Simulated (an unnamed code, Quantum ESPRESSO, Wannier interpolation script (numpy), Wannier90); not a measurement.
# MnPt3: Hall conductivities by two programs, part 2 of 2

Aim: run one cell of MnPt3 through two programs and see how far the Hall conductivities agree.

unnamed code, and Quantum ESPRESSO with Wannier90; PBE, plane waves, spinors with spin–orbit coupling; Wannier interpolation.

So far. Step 4 (Sums over the zone): On the meshes from coarse to fine the Hall conductivity along the spin axis at 300 K reads -1056, -1119 and -1124 S/cm. The last step changes it by under 1 %, so at the Fermi energy the sum has settled for this model. Step 5 (Self-consistent run, Quantum ESPRESSO): The run ends ferromagnetic, in the typed pattern.

### 8. Wannier90

Level of this step: PBE plane-wave DFT on spinors with spin-orbit coupling, PseudoDojo norm-conserving fully relativistic potentials; Wannier functions (Wannier90).

The subspace is chosen for smoothness across the zone with the frozen states kept; with no localisation steps the functions are the projections of the trial orbitals on that subspace.

w.win

```
num_wann = 72
num_bands = 146
exclude_bands = 1-32
dis_win_max = 64.56
dis_froz_max = 24.71
dis_num_iter = 40
dis_conv_tol = 1e-7
dis_mix_ratio = 0.8
num_iter = 0
conv_tol = 1e-6
conv_window = 4
num_print_cycles = 50
guiding_centres = true
spinors = true
spn_formatted = true
write_u_matrices = true
begin projections
f=0.000000,0.000000,0.000000:s;p;d
f=0.000000,0.500000,0.500000:s;p;d
f=0.500000,0.000000,0.500000:s;p;d
f=0.500000,0.500000,0.000000:s;p;d
end projections
begin unit_cell_cart
ang
 3.90000000 0.00000000 0.00000000
 0.00000000 3.90000000 0.00000000
 0.00000000 0.00000000 3.90000000
end unit_cell_cart
begin atoms_frac
Mn 0.00000000 0.00000000 0.00000000
Pt 0.00000000 0.50000000 0.50000000
Pt 0.50000000 0.00000000 0.50000000
Pt 0.50000000 0.50000000 0.00000000
end atoms_frac
mp_grid = 4 4 4
begin kpoints
 0.0000000000 0.0000000000 0.0000000000
 0.0000000000 0.0000000000 0.2500000000
 0.0000000000 0.0000000000 0.5000000000
 ... (the rest of the uniform mesh)
end kpoints
```

On the command line:

```sh
$ OMP_NUM_THREADS=1 mpirun -n 8 wannier90.x w > wannier90.out
```

Log:

```text
[excerpt: banners, tables of k-points and intermediate centres left out]
                                    SYSTEM
                                    ------
                              Lattice Vectors (Ang)
                    a_1     3.900000   0.000000   0.000000
                    a_2     0.000000   3.900000   0.000000
                    a_3     0.000000   0.000000   3.900000
                   Unit Cell Volume:      59.31900  (Ang^3)
                        Reciprocal-Space Vectors (Ang^-1)
                    b_1     1.611073   0.000000   0.000000
[...]
 All done: wannier90 exiting
```

Wannier90's subspace iteration was stopped at its cap, which is common practice; the check of the interpolation is the first test of the model.

This step gave:

```yaml
gauge_invariant_spread: 53.59 Å²
diagonal_spread: 7.25e-4 Å²
off_diagonal_spread: 39.82 Å²
total_spread: 93.42 Å²
```

Interpolated by postw90 (geninterp) along a path through the zone, the model misses the run's bands near the Fermi energy by 4.1 meV r.m.s. (24 meV at most).

### 9. Sums over the zone

The same sums are made on Wannier90's model.

A script takes Wannier90's subspace and gauge as they are, with no iterations of its own, and reads the exact spin matrices. Pairs of states closer than 0.02 eV are damped in the spin and orbital sums (the key broadening serves the optics alone). Meshes are rounded to multiples of the Wannier mesh, and the results are averaged over the point group, which imposes its zeros and equalities. The key l_leaves_out drops the listed p shells from the orbital operator. Vectors are given as (σ_yz, σ_zx, σ_xy). The axis is that of the majority spin, which the programs print as a positive magnetization (up less down electrons); the magnetic moment of electrons points against their spin, so papers that count along it give the other sign.

berry.in

```
seed = w
model = wannier90
reduce_mesh = true
fermi_energy = 21.71310
temperature = 300
threads = 8
electrons = 37
moments = 2.668 2.668 0.000  0.079 0.081 -0.000  0.081 0.079 -0.000  0.081 0.081 0.000
meshes = 16 16 16  36 36 36  52 52 52
outer_window = 11.66 64.56
frozen_window = 11.66 24.71
l_leaves_out = 2 5 8 11  # p shells of the metals
broadening = 0.2
plane = -0.5 -0.0 -0.5  1 0 0  0 0 1
plane_points = 61
node_window = 0.2
node_mesh = 10
```

On the command line:

```sh
$ python berry.py berry.in
```

Log:

```text
Wannier interpolation of Berry-phase quantities

 bands 146, functions 72, k-points 64 (4 4 4), neighbours 6
 states in the outer window: 134 to 145; frozen: 44 to 48
 subspace: Omega_I = 53.5914 A^2 [...]; least singular value of the projections 1.43e-01; [...]; share on the trial orbitals 0.9921
 total spread 93.4170 A^2
   n      centre (A)                     spread (A^2)
   1    0.0000    0.0000    0.0000     1.7264
   2    0.0000    0.0000    0.0000     1.7264
   3    0.0000    0.0000    0.0000     1.7915
   4    0.0000    0.0000    0.0000     1.7915
   5    0.0000    0.0000    0.0000     1.7915
   6    0.0000    0.0000    0.0000     1.7915
[...]
sums are averaged over 8 operations of the point group (4 with time reversal)
 Fermi level of the model for 37 electrons at 300 K: 21.6792 eV (-34 meV from the typed one)
 model ready after 29 s

 anomalous Hall conductivity at the Fermi level (S/cm)
   mesh            T = 0: yz          zx          xy    |  T: yz          zx          xy       seconds   points summed
   16   16   16       -644.7      -644.7         0.0  |      -727.1      -727.1         0.0      17.1      4096
   36   36   36       -819.4      -819.4         0.0  |      -770.5      -770.5         0.0      33.7      8000
   52   52   52       -756.5      -756.5         0.0  |      -778.7      -778.7         0.0      89.9     21952
 mesh 16 16 16: spin Hall z:xy x:yz y:zx      91.6     527.6     276.4; orbital    1669.6    1759.9    1613.6; Nernst   0.080   0.080   0.000
 mesh 36 36 36: spin Hall z:xy x:yz y:zx      95.8     525.7     267.4; orbital    1698.3    1782.2    1692.0; Nernst  -2.062  -2.062   0.000
 mesh 52 52 52: spin Hall z:xy x:yz y:zx     102.7     517.8     271.1; orbital    1675.7    1758.4    1650.8; Nernst  -1.422  -1.422   0.000
 largest part removed by the averaging on the shifted mesh 16 16 16 (noise of model and mesh): ahc 127, shc 122, ohc 43

 at the Fermi level, T = 300 K: states below 36.998, density of states 3.341 /eV a cell
 anomalous Nernst conductivity yz zx xy (A/(m K)):    -1.422    -1.422     0.000
 plasma energies xx yy zz (eV):    5.160    5.160    5.149
 spin moment of the model (muB):    2.960    2.960    0.000
 orbital moment about the atoms (muB):   0.0305   0.0305   0.0000
 spin Hall conductivity ((hbar/e) S/cm); rows current, columns field
   x         0.0        0.0     -132.0
             0.0        0.0      517.8
           521.4     -271.1        0.0
   y         0.0        0.0     -517.8
             0.0        0.0      132.0
           271.1     -521.4        0.0
   z       142.0      102.7        0.0
          -102.7     -142.0        0.0
             0.0        0.0        0.0
 orbital (atom-centred) Hall conductivity ((hbar/e) S/cm); rows current, columns field
   x         0.0        0.0       90.9
             0.0        0.0     1758.4
           161.3    -1650.8        0.0
   y         0.0        0.0    -1758.4
             0.0        0.0      -90.9
          1650.8     -161.3        0.0
   z       -15.9     1675.7        0.0
         -1675.7       15.9        0.0
             0.0        0.0        0.0
[...]
curvature map on 61 x 61 points: largest |Omega| x y z (A^2)      694.5     1942.0      410.3

 touching points of neighbouring bands within 0.2 eV: 29 found (58 s; the search isn't exhaustive)
    k (fractional)              lower band  E-EF (eV)  Chern number
  -0.3103  -0.2795   0.5000       38       0.041 line or unresolved
  -0.4898  -0.4959   0.4137       37       0.030 line or unresolved
  -0.4748  -0.4748   0.5000       38       0.051       -1
   0.4310   0.4310  -0.4820       38       0.178       -1
   0.3103   0.2795   0.5000       38       0.041 line or unresolved
  -0.2800   0.2800   0.4307       37       0.019 line or unresolved
   0.2800  -0.2800   0.4307       37       0.019 line or unresolved
  -0.2384   0.2384  -0.3890       37       0.048 line or unresolved
   0.2384  -0.2384  -0.3890       37       0.048 line or unresolved
   0.0541  -0.0541  -0.0916       32      -0.087 line or unresolved
  -0.0541   0.0541  -0.0916       32      -0.087 line or unresolved
   0.4528  -0.4528  -0.4630       37       0.091 line or unresolved
  -0.4528   0.4528  -0.4630       37       0.091 line or unresolved
   0.0811   0.2246   0.0000       35      -0.140       +1
   0.2246   0.0811   0.0000       35      -0.140       +1
  -0.0963  -0.0963   0.0000       32      -0.138 line or unresolved
  -0.1891   0.0125   0.0000       34      -0.020       -1
   0.0125  -0.1891   0.0000       34      -0.020       -1
  -0.0366   0.0366  -0.2467       35      -0.166 line or unresolved
   0.0004  -0.0004   0.2152       36      -0.060 line or unresolved
   0.0328   0.0666  -0.0851       32      -0.008 line or unresolved
   0.0666   0.0328  -0.0851       32      -0.008 line or unresolved
  -0.0021   0.2261   0.0000       36      -0.097       +1
   0.2261  -0.0021   0.0000       36      -0.097       +1
   0.0327  -0.0327   0.2403       35      -0.147 line or unresolved
   0.4844  -0.1715  -0.0909       38      -0.043 line or unresolved
  -0.1715   0.4844  -0.0909       38      -0.043 line or unresolved
   0.4981  -0.4981   0.4760       38       0.017 line or unresolved
  -0.4981   0.4981   0.4760       38       0.017 line or unresolved

 done after 270 s
```

Run time: 4.5 min. Hardware: 8 threads; peak memory 0.99 GiB; 23 min of CPU time.

Counting electrons on the dense mesh moves the Fermi energy by -34 meV from the typed one; the mesh and smearing of the self-consistent run and the miss of the model all enter. All sums of the script use the moved value.

The model follows the run's bands within 1.5 eV of the Fermi energy to 4.1 meV r.m.s. and 24 meV at worst, inside the 50 and 400 meV that were set as limits.

On the meshes from coarse to fine the Hall conductivity along the spin axis at 300 K reads -1028, -1090 and -1101 S/cm. The last step changes it by about 1 %, so at the Fermi energy the sum has settled for this model.

### 10. Side by side

Potentials: norm-conserving in the unnamed code, norm-conserving in Quantum ESPRESSO (the same PseudoDojo files). Cutoffs 1040 and 1115.7 eV, self-consistent meshes 6×6×6 and 6×6×6, smearing 0.05 and 0.05 eV.

```tsv
quantity	unnamed code	Quantum ESPRESSO
Hall conductivity along the spin axis (S/cm)	-1124	-1101
miss along the path near the Fermi energy, r.m.s. (eV)	0.005450	0.0041
```

The runs together, line yz. Table of anomalous Hall conductivity, yz by shift of the Fermi energy, zero at the neutral filling:

```tsv
shift of the Fermi energy (eV)	unnamed code (S/cm)	Quantum ESPRESSO (S/cm)
-1.50	488	487
-1.25	183	224
-1.00	-311	-237
-0.75	-939	-894
-0.50	-941	-924
-0.25	-1373	-1344
0.00	-795	-779
0.25	-551	-557
0.50	-298	-297
0.75	-238	-236
1.00	-229	-227
1.25	-146	-136
1.50	102	113
```

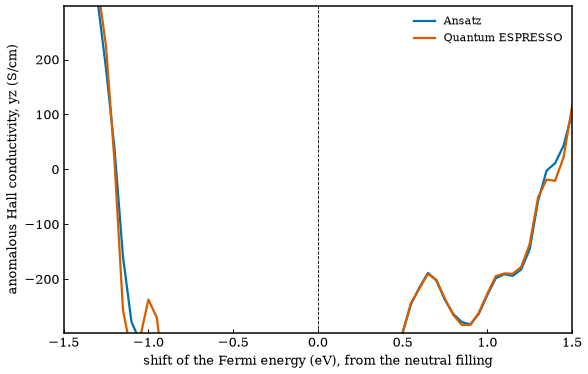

Anomalous Hall conductivity, yz against shift of the Fermi energy.

### 11. By hand

The volume an atom is 14.83 Å³, and its cube root, d = 2.46 Å, serves as a length scale. One conductance quantum over that length gives (e²/h)/d = 3.874×10⁻⁵ S / 2.46×10⁻⁸ cm = 1575 S/cm. The computed -1101 S/cm is -0.70 of that. For a sample with a resistivity of 50 μΩ cm (σ = 2×10⁴ S/cm, a value assumed for the example) the Hall angle would be -1101/20000 = -5.5 %.

### 12. Summary of results

```
Hall conductivity along the spin axis, unnamed          : -1124 S/cm
Hall conductivity along the spin axis, Quantum ESPRESSO : -1101 S/cm
```

What this shows: The Hall conductivities, -1124 and -1101, differ by 2.0 % of the larger. A shift of the Fermi energy by ±0.1 eV moves the largest component of the unnamed-code model between -1048 and -538 S/cm, so doping, disorder or another functional can change it much. Leaving out the off-diagonal position elements (the tight-binding limit) moves the Hall vector by 0.059 %. Over the scan the two curves (yz) lie furthest apart at a shift of -1.15 eV (-159 against -256), which is 6.8 % of the larger curve's peak. Both models are summed by one script on like meshes, so this tests the states and the Wannier functions, not the sum. The spin operators differ too: projected for the unnamed code, exact for Quantum ESPRESSO. postw90, at 0 K, on coarse meshes and at the typed Fermi energy (+34 meV from the one used above), gives a Hall vector of (-906, -906, 0) S/cm on 16×16×16; sums at 0 K on such meshes scatter, so these are rough checks. The self-consistent runs give net moments of 4.13 and 4.13 μB a cell. No headline spin Hall value is taken, since the listed components don't have their spin along these moments. Only the intrinsic part is computed; wherever there are carriers, scattering adds side-jump and skew parts of either sign. The typed magnetic state was kept; it was not shown to be the lowest, and a real sample may order otherwise.

[Logs and program files are shortened in this print: banners, set-up blocks, solver, clock and traceback lines can be left out without a mark of their own.]

[Logs are printed without paths, hosts, clocks, repeated set-up lines and the standing remarks that a program may print on its own settings, such as how far it seeks lower states.]

[Hosts, paths, dates, database ids (printed as entryN), source tags and the programs' standing remarks are cut or masked in the printed files.]

[Where a cell is said to come from a database of computed structures, the database is the Materials Project.]

[Lattice constants of own cells that a recipe calls measured were typed without a cited source.]

[This study's Quantum ESPRESSO runs used version 7.5.]
